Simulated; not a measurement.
# The substitutional impurity I_O in Al2O3 (R-3c) at charge +1, part 2 of 2

Aim: the structure, spin and electronic states of I_O in Al2O3 (R-3c) with charge +1. The model is a cell of 80 host atoms with 1 O taken out and 1 I put in.

Plane-wave PAW DFT, PBEsol; relaxation and single points of a defect supercell at fixed charge in a uniform background.

So far: Starting point; Relaxation, PBEsol.

## 3. Single point

Level of this step: plane-wave PAW DFT, PBEsol; single point of a charged defect supercell on the structure relaxed with PBEsol; PAW set soft_1.

Defect states can disperse in a cell of this size, so the energy is taken again at a 2×2×2 shifted mesh, on the relaxed structure. This run also reports how far each state near the gap is spread.

The sampling is now a 2×2×2 shifted mesh.

File qp1.point/input.yaml:

```yaml
crystal:
  checkpoint: "../qp1.relax.run"
  host: checkpoint
total_charge: 1
basis:
  ecutwfc: 420
  xc_grid: 2
hamiltonian:
  xc: pbesol
  pseudopotentials: { kind: paw, paw: { folder: soft_1 }, xc_functional: pbe }
kpoints:
  mp_grid: { grid: [2, 2, 2], shift: [0.5, 0.5, 0.5] }
scf:
  occupations: { method: fermi_dirac, width: 0.01 }
  max_iter: 100
output:
  forces: true
  eigenvalues: true
  charged_corrections:
    epsilon: [3.29, 3.29, 3.26]
    static_epsilon: [9.66, 9.66, 11.75]
    defect_position: [0.625, 0.277916, 0.472084]
  eigenstates: { localisation: true }
  populations: true
  band_densities: [{ bands: [v1, v1] }, { bands: [c1, c1] }]
  write_density: true
  write_potential: true
  volumetric_format: npy
checkpoint:
  read: "../qp1.relax.run"
  write: "../qp1.point.run"
  compress: false
  write_wavefunctions: false
  write_every: 100000
```

Run with:

```bash
$ dft run input.yaml --threads 4 --pin off --max-ram 7536MiB --backend cpu --events-out ev --progress --plain --runs-dir out
```

Numbers of over 12 decimals in the logs are rounded to 6 here.

What it wrote:

```text
[...]
crystal.checkpoint: the structure is that of <dir>, a `relax` run, at its step 6: its result, under pbesol at a charge of 1 e; 80 atoms read, 0 with a starting moment; crystal.structure_sha256 for this input is
[...]
Crystal: 80 atoms, lattice volume = 684.717 Å³
Basis set: ecut = 420 eV, 13355 PW (Γ), exchange–correlation on 144×144×144 points (8 copies of the dense FFT grid, shifted against one another)
Bands: 277, of which v1, the nominal top of the filled ones, is band 197 counted from 1 (196 counted from 0)
Symmetry: 1 space group operations
[...]
k-points: 4 of 8 (time reversal used)
[...]
iter 1 solved again at ethr=2.84e-7 eV; its pass at ethr=3.10e-3 eV (dr2=1.12e-3 eV) is discarded
[...]
SCF iter   6: F=-50703.230119 eV  HF=-50703.230119 eV  |F-HF|=2.09e-9  |Δ(HF+E_count)|=   7.42e-9  Δρ=1.90e-6  dr2=2.15e-8  ethr=2.54e-11  ⟨swp⟩=19.2  Hψ=8634  notcnv=0
SCF 1 converged in 6 iterations: F = -50703.230119 eV  dr2 = 2.15e-8
[...]
SCF converged after 6 iterations
Free energy (F): -50703.230119 eV
[...]
Internal energy: -50703.230119 eV  (E = F + TS)
E sigma→0 (E₀):  -50703.230119 eV
Fermi energy:    11.772280 eV
[...]
--- Forces (eV/Å), atoms counted from 1 ---
  atom   1  Al     0.00085624    -0.00040022     0.00586221
  atom   2  Al    -0.01467139    -0.00004768    -0.01372651
  [... 13 atoms left out ...]
  atom  16  O      0.01182391     0.01020450     0.00771094
  [... 1 atom left out ...]
  atom  18  O     -0.00558285     0.00294925     0.00049473
  [... 22 atoms left out ...]
  atom  41  Al     0.00709084     0.01247006     0.01436603
  [... 3 atoms left out ...]
  atom  45  O      0.01089702    -0.00032372    -0.00164236
  [... 3 atoms left out ...]
  atom  49  I      0.00908250    -0.01541219    -0.00035241
  [... 3 atoms left out ...]
  atom  53  Al    -0.00226597    -0.00390704    -0.00334082
  atom  54  Al     0.00434971    -0.00070866     0.00368112
  [... 3 atoms left out ...]
  atom  58  O     -0.00070019     0.00729609    -0.00096112
  [... 21 atoms left out ...]
  atom  80  O     -0.01469828    -0.00453875    -0.00844379
  max |Σ_I F_I| component: 8.08e-6 eV/Å
[...]
F Makov-Payne    = n/a  (the rows are of the electrons' constant alone; dft place-levels tells what screens the charge)
[...]
--- Band table (eV) ---
[...]
[... further k-points left out ...]
--- Löwdin populations: 80 sites ---
  site symbol       q [e]
     0     Al      1.7314
     1     Al      1.9000
  [... 13 atoms left out ...]
    15      O      6.7784
  [... 1 atom left out ...]
    17      O      6.7822
  [... 22 atoms left out ...]
    40     Al      1.8999
  [... 3 atoms left out ...]
    44      O      6.7723
  [... 3 atoms left out ...]
    48      I     16.3208
  [... 3 atoms left out ...]
    52     Al      1.8609
    53     Al      1.8609
  [... 3 atoms left out ...]
    57      O      6.7823
  [... 21 atoms left out ...]
    79      O      6.7784
  spilling = 0.007941 (of n_electrons = 394.000000)
--- Band densities, each state counted as filled ---
  window                                       electrons  max residual (eV)  cut levels
  bands: [v1, v1]                               2.000000             3.0e-9           0
  bands: [c1, c1]                               2.000000             3.8e-4           0
```

The job ended after 67 s (4 threads of Arm Neoverse V1, shared host; peak memory 3.5 GiB).

Reading the cycles: dr2 is the Hartree energy of the density residual (eV), the measure of convergence; HF is the Harris–Foulkes estimate of the energy, which meets the free energy F at convergence.

Under PBEsol at a 2×2×2 shifted mesh the largest force component on this structure is 0.02 eV/Å.

From eigenstates.tsv, first k-point; energies on the run's zero. The participation number counts the atoms that a state is spread over, of 80; bands count from 0.

```csv
spin,band,energy (eV),occupation,participation,largest share on,share
both,191,7.860,2.00,26.0,O80,0.09
both,192,7.901,2.00,36.8,O10,0.06
both,193,7.935,2.00,40.8,O16,0.06
both,194,8.556,2.00,11.3,I49,0.24
both,195,8.952,2.00,9.1,I49,0.27
both,196,9.134,2.00,6.2,I49,0.36
both,197,14.397,0.00,77.7,Al53,0.02
both,198,15.547,0.00,15.6,I49,0.15
both,199,15.847,0.00,62.3,Al53,0.04
both,200,15.926,0.00,13.4,I49,0.18
both,201,16.450,0.00,27.1,I49,0.13
```

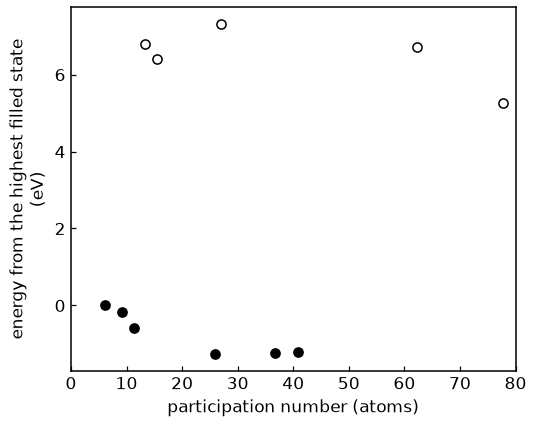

States next to the filling edge at the first k-point: energy against spread. Filled marks are occupied, open marks empty.

Under PBEsol at the first k-point of a 2×2×2 shifted mesh, the highest filled state is spread over 6 of 80 atoms, and the lowest empty one, 5.26 eV above it, is spread over 78 of 80 atoms.

Valence electrons by atom (Löwdin), nearest atoms first, with the excess over far atoms of the same element, which can also hold differences between inequivalent host sites (the log counts sites from 0):

```csv
atom,distance from the centre (Å),electrons,excess
I49,0.20,16.321,-
Al53,2.24,1.861,0.126
Al54,2.24,1.861,0.126
Al2,2.38,1.900,0.165
Al41,2.39,1.900,0.165
O16,2.58,6.778,0.007
O80,2.59,6.778,0.007
O18,2.73,6.782,0.011
```

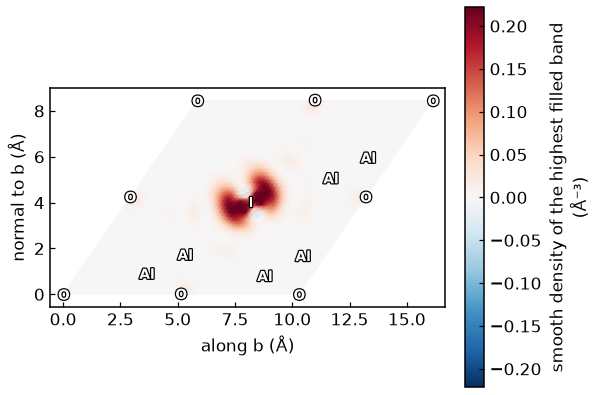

Smooth density of the highest filled band in the bc plane at fractional x = 0.625, through the centre, with atoms of Al and I and O within 0.45 Å of it.

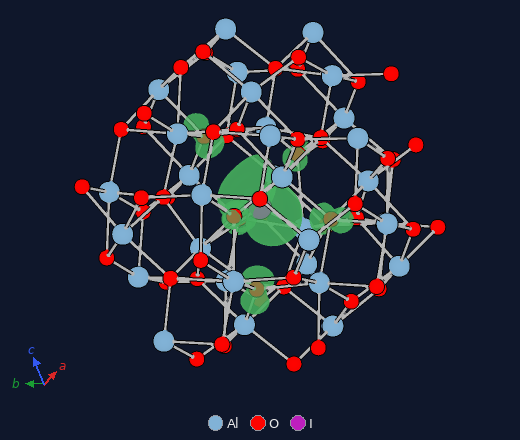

Surface of smooth density of the highest filled band = 0.065 Å⁻³, which holds about 50 % of the integral of its size. Atoms within 5.5 Å of the centre are drawn.

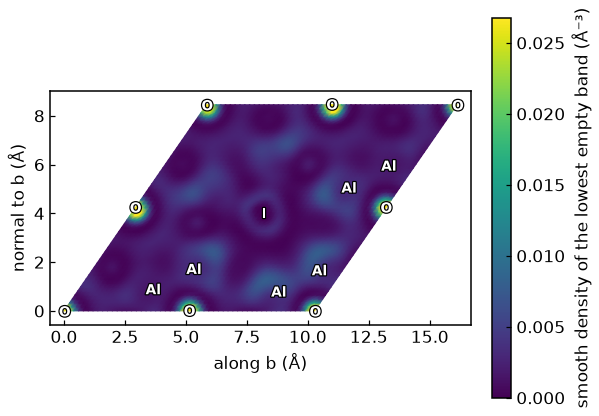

Smooth density of the lowest empty band in the bc plane at fractional x = 0.625, through the centre, with atoms of Al and I and O within 0.45 Å of it.

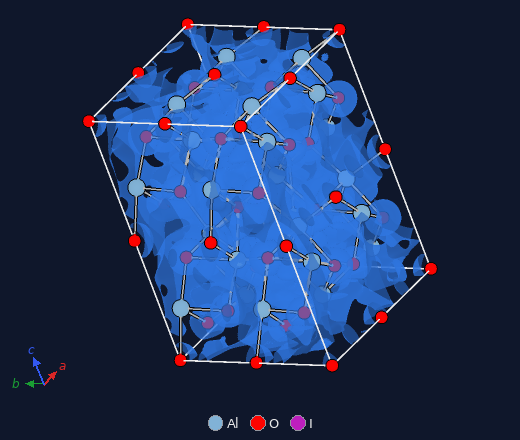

Surface of smooth density of the lowest empty band = 0.0027 Å⁻³, which holds about 70 % of the integral of its size. Bonds to atoms that aren't drawn are left out.

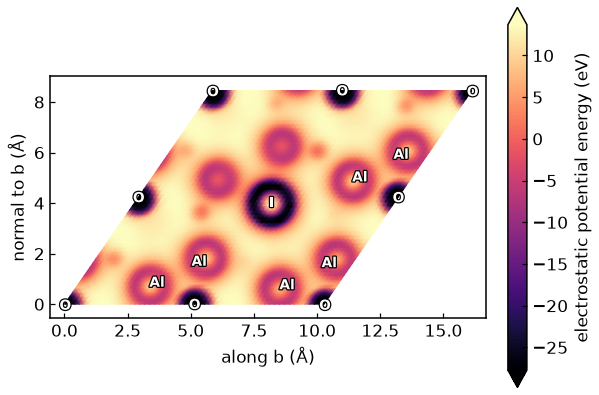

Electrostatic potential energy in the bc plane at fractional x = 0.625, through the centre, with atoms of Al and I and O within 0.45 Å of it. With pseudopotentials it is smooth inside the atoms' cores, unlike the true potential.

From the caveats of place-levels on the PBEsol run of this state at a 2×2×2 shifted mesh, each cut to its opening words:

- charge +1: it parts from the run at its places by a charge that spreads by about 3.8 Å along one vector (1.4 Å or more is wide), by its potential at epsilon [3.29, 3.29, [...]
- charge +1: its displacements don't fall off away from the defect: farther atoms stand 0.021 Å off the host's places

## 4. Outcome

| Item | Value |
| --- | --- |
| charge | +1 |
| total moment | none, the run has no spin polarisation |
| energy gained in the first finished relaxation of this state as set up | 17.15 eV, from the randomly displaced start |
| largest displacement from the ideal sites | 0.53 Å |
| neighbours of I49 | Al 2.29, Al 2.29, Al 2.39, Al 2.39, O 2.73, O 2.73, O 2.76, O 2.76, O 2.78, O 2.78 Å |
| move of I49 off its site | 0.21 Å |
| highest filled state at the first k-point | spread over 6 of 80 atoms |
| lowest empty state at the first k-point | 5.26 eV above it, spread over 78 of 80 atoms |

**Reading.** At charge +1 the cell relaxes by 17.15 eV from its start (a figure that depends in part on that start) in its first finished relaxation; after the last one (PBEsol) atoms stand up to 0.53 Å from the ideal sites; at the first k-point the highest filled state is spread over 6 of 80 atoms and the lowest empty one lies 5.26 eV above it. place-levels (PBEsol) holds charge +1 at 0 μB, and puts (+1/0) at 6.06 eV (with band filling) above the valence top, with a gap of 6.04 eV. The energy fell by 17.151 eV from the randomly displaced start; against the sites as typed, Al41 ends farthest off, by 0.53 Å, once the mean shift is taken out. Against a neutral run at the same places, place-levels reads the difference in charge as wide (3.81 Å where it is widest against the cell, wide from 1.36 Å); the carrier so read can be that of either run. Limits: PBEsol makes the gap too small and tends to spread out bound carriers; spin–orbit coupling, which can matter with heavy atoms, is left out.

[Logs are printed without paths, hosts, clocks, repeated set-up lines and the standing remarks that a program may print on its own settings, such as how far it seeks lower states.]

[Hosts, paths, dates, database ids (printed as entryN), source tags and the programs' standing remarks are cut or masked in the printed files.]

[A defect's name tells the site on which it was built; relaxed atoms can leave that site.]

[For some hosts the program warned that the k-mesh of the response run may be too coarse for force constants and the static dielectric constant; such warnings are not shown here.]
